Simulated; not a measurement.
# Ba2WCoO6: unfolded bands, part 2 of 2

Aim: the bands of Ba2WCoO6 unfolded onto the small cell's zone, to see what the superstructure does to them. Spin–orbit coupling is left out of the bands unless a step names it.

DFT, r2SCAN+U, plane-wave PAW, default files, scalar-relativistic.

So far: The structure; Effective bands.

In doubt: on Fe and Co compounds r2SCAN can change the orbital order between nearby geometries, unless the shell is half filled, which bears on forces and vibrations.

## Step 2: Effective bands (continued)

Peaks of A(k,E) at the labelled points: for each region the eleven nearest the zero at most, each over 6 % of that point's highest, and the highest may be left out; weight and spread sum the levels within three half widths or 0.3 eV, so near peaks share levels. Peaks of the spectral function:

```
point  weight on  E (eV)  A (1/eV)  weight near the peak  rms spread of levels (eV)
    Γ      total   -5.88     0.796                 0.464                      0.093
    Γ      total   -4.92     0.862                 0.521                      0.218
    Γ      total   -3.24     9.626                 6.236                      0.097
    Γ      total   -1.82     10.89                 7.092                      0.111
    Γ      total   -1.08     10.62                 7.174                      0.102
    Γ      total    1.82     1.499                  0.78                          0
    Γ      total    2.92     3.132                 1.812                      0.032
    Γ      total    3.66     2.612                 1.392                      0.026
    X      total    -6.1      1.52                  1.52                      0.216
    X      total   -5.76     1.568                 1.595                      0.261
    X      total    -4.1     3.493                 4.399                      0.393
    X      total   -3.48     6.965                 5.187                      0.221
    X      total    -2.5     7.741                 6.627                      0.192
    X      total   -1.58      7.04                 6.141                       0.28
    X      total   -0.58      1.84                 2.259                      0.415
    X      total   -0.04      1.26                 1.133                       0.26
    X      total    2.32     1.289                 0.909                      0.148
    X      total    3.42     4.313                 3.385                      0.167
    M      total   -5.84     2.903                 2.451                      0.183
    M      total   -5.02     4.005                  3.09                      0.185
    M      total    -4.2     4.836                 3.458                      0.161
    M      total   -2.66     4.304                 3.733                      0.293
    M      total   -1.74     7.801                 5.879                      0.222
    M      total   -0.82     4.521                 3.235                       0.16
    M      total   -0.04     1.286                 0.861                      0.274
    M      total     2.6     1.652                 1.105                      0.138
    M      total     3.4     4.356                 3.601                      0.208
    R      total    -5.9      4.94                 3.536                        0.1
    R      total   -4.92     3.451                 2.479                      0.211
    R      total   -3.94     6.688                 5.326                      0.209
    R      total   -3.36     2.306                 3.568                      0.254
    R      total    -2.4     1.865                 1.498                       0.19
    R      total   -2.12     1.957                 1.596                      0.212
    R      total   -0.76      9.97                 6.826                      0.092
    R      total    1.84     0.636                  0.22                          0
    R      total    2.92     5.171                 3.188                      0.031
    R      total     3.7     2.816                 1.608                      0.038
```

Edge weights, by row:

```
state (among the solved points)  E (eV)       k1      k2   k3  weight
                    valence top       0  4.00e-4  0.9997  0.5    0.51
                    valence top       0   0.5004  0.4997    0    0.49
              conduction bottom   1.831        0       0    0    0.78
              conduction bottom   1.831      0.5     0.5  0.5    0.22
```

The DOS has structure finer than the step of the table below, so its rows give means over 2.5 eV, whole bins alone (the curve runs from -27.8 to 7.78 eV). Peaks (eV: height): total -26.22: 32.6, -17.72: 22.7, -11.12: 28.3, -4.12: 16.5; O 2p -5.02: 7.90, -4.12: 9.48, -1.72: 13.9, -1.02: 10.9; Ba 5p -11.12: 26.4; Co 3d -3.22: 2.09, -0.32: 4.12, -0.12: 2.76, 3.88: 3.24; W 5d -18.22: 1.92, -5.02: 2.52, -4.12: 4.91, 2.98: 8.91.

* holds the states left over by the projection beside any projected weight of its own, shared among the starred shells. Table of DOS by E, zero at the valence-band maximum; means over each step; 7 of 14 lines; values in states/eV/cell:

```
E (eV)    total     O 2p    Ba 5p    Co 3d     W 5d     O 2s    Ba 6p
 -25.0    0.986  0.00985   9.1e-5   2.5e-4  0.00427  0.00204        0
 -22.5        0        0        0        0        0        0        0
 -20.0    0.502  0.00461  0.00855  0.00173  0.00275    0.368        0
 -17.5     4.30   0.0139   0.0439   0.0209    0.234     3.76        0
 -15.0        0        0        0        0        0        0        0
 -12.5    0.824   0.0516    0.745  0.00183   0.0157  0.00927        0
 -10.0     3.98    0.122     3.76  0.00346   0.0203   0.0641        0
  -7.5  0.00164  0.00104        0   6.8e-6   3.0e-4        0   1.6e-5
  -5.0     5.93     3.49        0    0.855     1.10   0.0861    0.118
  -2.5     8.06     6.30        0     1.20    0.110   0.0486   0.0920
   0.0     3.21     2.29        0    0.814   0.0245   0.0143   0.0114
   2.5     2.89    0.781        0    0.474     1.44  0.00783  0.00191
   5.0     1.51   0.0977        0    0.591    0.148   0.0779  0.00232
```

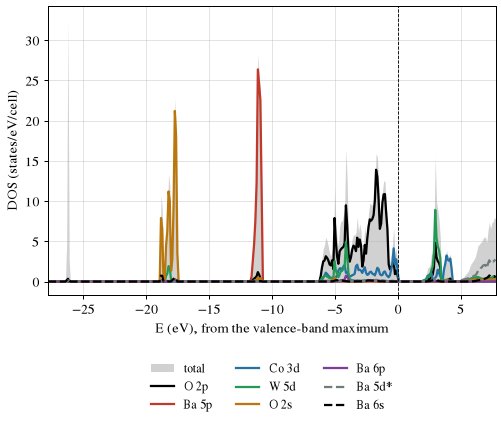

DOS against E.

This run's widths, added to any smearing of the DOS itself: Gaussian 0.3 eV, Lorentzian 0.2 eV plus 0.08 an eV of depth. The intensity by binding energy, zero at the valence-band maximum; values in % of the maximum within 13 eV:

```
binding energy (eV)  21.2 eV  60 eV  1486.7 eV  5950 eV
                  0     13.8   20.8       6.94     1.18
                  5     48.6   43.0       21.1     11.5
                 10        -   2.91       25.2     24.9
                 15        -   2.07       6.32     4.16
                 20        -   4.09       10.4     5.60
                 25        -  0.919       10.6     15.0
```

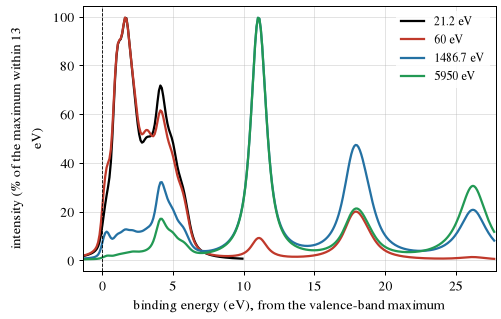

Intensity against binding energy.

Maxima picked by a test of local sharpness, so broad peaks and shoulders can be missing; peaks within 0.45 eV of a curve's cut are left out. Valence peaks, by row:

```csv
photon energy (eV),binding energy (eV),height (% of the maximum within 13 eV),main shell,its share (%)
21.2,4.145,71.9,O 2p,65.1
21.2,1.645,100,O 2p,95.69
60,17.94,20.06,O 2s,91.75
60,11.09,9.241,Ba 5p,58.84
60,4.145,61.7,O 2p,71.37
60,3.145,53.61,O 2p,77.87
60,1.645,100,O 2p,89.99
1487,26.19,20.79,Ba 5s,95.72
1487,17.94,47.45,O 2s,88.53
1487,11.04,100,Ba 5p,96.94
1487,4.195,32.3,W 5d,70.76
1487,0.3445,11.81,Co 3d,75.28
5950,26.24,30.61,Ba 5s,98.21
5950,17.99,21.34,O 2s,77.48
5950,11.04,100,Ba 5p,98.47
5950,4.145,17.2,W 5d,85.83
```

The intensity has structure finer than the step of the table below, so its rows give means over 2 eV, whole bins alone (the curve runs from -27.8 to 1.38 eV). Peaks (eV: height): W L-beta5 -4.4: 100.0; Co L-alpha -0.3: 99.8; O K -1.6: 100.0; O K, E along x -1.6: 99.1; O K, E along y -1.6: 101.

Shapes are the site's partial DOS without matrix elements, which overweights lines from ligand s bands. The intensity by emission energy less the core level's binding energy, zero at the valence-band maximum; means over each step; values in % of the unpolarised maximum:

```
emission energy less the core level's binding energy (eV)  W L-beta5  Co L-alpha     O K  O K, E along x  O K, E along y  O K, E along z
                                                      -26       4.71       0.125   0.141           0.141           0.140           0.141
                                                      -24       6.60       0.149  0.0842          0.0843          0.0841          0.0843
                                                      -22       10.2       0.212  0.0831          0.0831          0.0830          0.0830
                                                      -20       16.7       0.454   0.137           0.137           0.137           0.136
                                                      -18       21.2        1.15   0.243           0.244           0.243           0.242
                                                      -16       18.2       0.633   0.199           0.199           0.199           0.199
                                                      -14       16.1       0.537   0.306           0.306           0.306           0.307
                                                      -12       18.7       0.914    1.47            1.47            1.47            1.47
                                                      -10       26.1        1.40    1.36            1.36            1.36            1.36
                                                       -8       44.3        3.27    1.57            1.57            1.57            1.59
                                                       -6       79.9        24.8    17.3            17.2            17.2            17.4
                                                       -4       95.1        69.2    44.8            45.5            44.1            44.8
                                                       -2       62.6        73.5    77.1            75.5            78.9            77.0
                                                        0       33.3        56.8    22.1            23.3            21.0            22.0
```

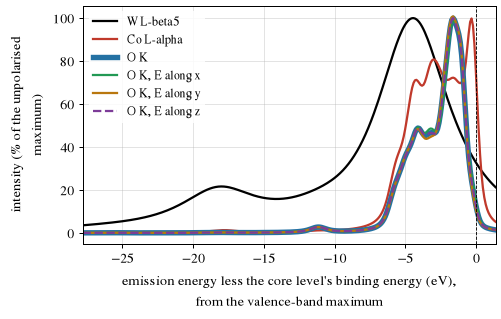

Intensity against emission energy less the core level's binding energy.

Window up to 7.8 eV. Shell moments, by row:

| element | shell | occupied states an atom | centre of occupied part (eV) | rms width of occupied part (eV) | centre up to the window's top (eV) | rms width up to the window's top (eV) |
| --- | --- | --- | --- | --- | --- | --- |
| W | 6s | 0.5176 | -14.03 | 7.088 | -6.78 | 11.65 |
| W | 6p* | 0.3408 | -5.684 | 6.117 | 5.011 | 5.02 |
| W | 5d | 3.778 | -6.796 | 5.306 | -0.9258 | 6.472 |
| Ba | 5s | 1.917 | -26.22 | 0.03947 | -26.22 | 0.03947 |
| Ba | 6s | 0.3367 | -12.32 | 8.423 | -1.812 | 11 |
| Ba | 5p | 5.691 | -11.16 | 0.7746 | -11.16 | 0.7746 |
| Ba | 6p | 0.2772 | -3.276 | 1.221 | -2.754 | 2.504 |
| Co | 4s | 0.4642 | -9.726 | 6.714 | -0.7419 | 9.137 |
| Co | 4p* | 0.1977 | -2.816 | 2.256 | 5.942 | 2.97 |
| Co | 3d | 7.237 | -2.736 | 2.23 | -1.013 | 3.426 |
| O | 2s | 1.816 | -17.42 | 2.786 | -16.21 | 5.908 |
| O | 2p | 5.121 | -2.881 | 2.081 | -2.299 | 2.817 |
| Ba | 5d* | 0.1859 | -2.572 | 1.5 | 6.008 | 2.801 |

Recipe: projected DOS times atomic cross section and asymmetry factor (linear light, 0° from the polarisation), occupied states only, Fermi edge at 77 K, a Lorentzian width of 0.2 eV growing by 0.08 eV per eV of binding energy, and a resolution of 0.3 eV. Curves are cut 10 eV under the photon energy, above any shell that the free atom's threshold puts out of reach, or at the lower edge of the window: 10 eV at 21.2 eV, 27.8 eV at 60 eV, 27.8 eV at 1486.7 eV and 27.8 eV at 5950 eV. A star in tables and legends marks shells that hold the states left over by the projection (1.1 % of the filled ones), a stand-in for orbitals that the files don't project on. Matrix elements of the solid and inelastic losses aren't modelled, nor non-dipole terms, which matter above 3 keV.

Share of each shell in the spectrum's area (%), by photon energy:

```
shell  21.2 eV  60 eV  1486.7 eV  5950 eV
 W 5d     12.6    4.6       11.5      9.5
Ba 5s      0.0    0.7       12.9     24.8
Ba 5p      0.0    2.3       37.9     49.1
Co 3d      2.3   12.4        6.4      0.5
 O 2s      0.0   12.9       27.1     13.6
 O 2p     84.0   66.8        2.6      0.3
```

Cross sections used, in Mb an electron:

| shell | 21.2 eV | 60 eV | 1486.7 eV | 5950 eV |
| --- | --- | --- | --- | --- |
| W 5d | 5.5 | 0.55 | 0.0015 | 4.8e-5 |
| Ba 5s | - | 0.072 | 0.0014 | 1.1e-4 |
| Ba 5p | - | 0.13 | 0.0014 | 7.3e-5 |
| Co 3d | 0.70 | 1.2 | 5.2e-4 | 2.2e-6 |
| O 2s | - | 0.41 | 9.4e-4 | 1.8e-5 |
| O 2p | 2.7 | 0.89 | 6.3e-5 | 3.1e-7 |

At this level the gap is 1.83 eV on the path.

## Step 3: Summary of results

```json
{
 "least gap of the main run, on its meshes and path": "1.83 eV",
 "valence top among the solved points": "0.00 eV, weight 0.51 at (0.00, 1.00, 0.50) of the small cell's zone",
 "conduction bottom among the solved points": "1.83 eV, weight 0.78 at (0.00, 0.00, 0.00) of the small cell's zone",
 "weight of the stored levels near the edges (6 eV each way at most) held by levels of under half a state": "20 %, in 13.1 levels a point",
 "strongest listed peak within 13 eV of the zero, at 1486.7 eV": "11.0 eV binding, mostly Ba 5p",
 "strongest listed peak within 13 eV of the zero, at 21.2 eV": "1.6 eV binding, mostly O 2p",
 "W 5d centre of the filled part": "-6.80 eV (3.8 states an atom)"
}
```

**Reading.** In Ba2WCoO6, 42 % of the unfolded weight of the stored levels near the edges (6 eV each way at most) lies in levels of weight 0.8 or more, which follow one band of the small cell, and 20 % in levels under 0.5 (counting the strongest levels, 40 or so a point); close or degenerate levels can share a band's weight without a visible splitting, and the cell has a gap of 1.83 eV. At 21.2 eV the valence spectrum has its highest listed peaks within 9.55 eV at 1.6 eV (O 2p) and 4.1 eV (O 2p). At 1486.7 eV the valence spectrum has its highest listed peaks within 13 eV at 4.2 eV (W 5d) and 11.0 eV (Ba 5p). The shell named is the one with most of the intensity, cross sections included, not always the one with most states there. The state is magnetic, reached from one typed start; no other magnetic start was tried. The structure comes from a computed Materials Project entry, not from a measurement. The metal moments are parallel here, while many such compounds order antiferromagnetically, which changes gaps and band edges. Spin–orbit coupling is left out, which matters for the heavy atoms here. Semilocal Kohn–Sham gaps are too small. The cell isn't relaxed at this level (forces up to 0.78 eV/Å). The small cell is a construct: the lattice that results if the sites told apart by the superstructure are taken as alike. No such crystal need exist. Point labels of the unfolded spectra are those of the small cell's ideal zone; band tables of other cells use their own zones, and a strained cell shifts the points a little. In an ordered cell, fractional weights come from the new period, which folds the small cell's bands onto each other and mixes them.

Run time: 7.5 min on 4 threads of Intel Xeon 6975P-C (Granite Rapids), shared host (SCF, states at listed k-points, bands and DOS, r2SCAN+U, spin-polarised, Ba2CoWO6, 10 atoms, k-mesh 8×8×8, cutoff 500 eV, dense mesh 12×12×12).

[Logs are printed without paths, hosts, clocks, repeated set-up lines and the standing remarks that a program may print on its own settings, such as how far it seeks lower states.]

[Hosts, paths, dates, database ids (printed as entryN), source tags and the programs' standing remarks are cut or masked in the printed files.]

[Maps of the electrostatic potential energy from the program leave out the sawtooth potential of an applied field or a dipole correction, so their vacuum need not be flat; work functions include it.]
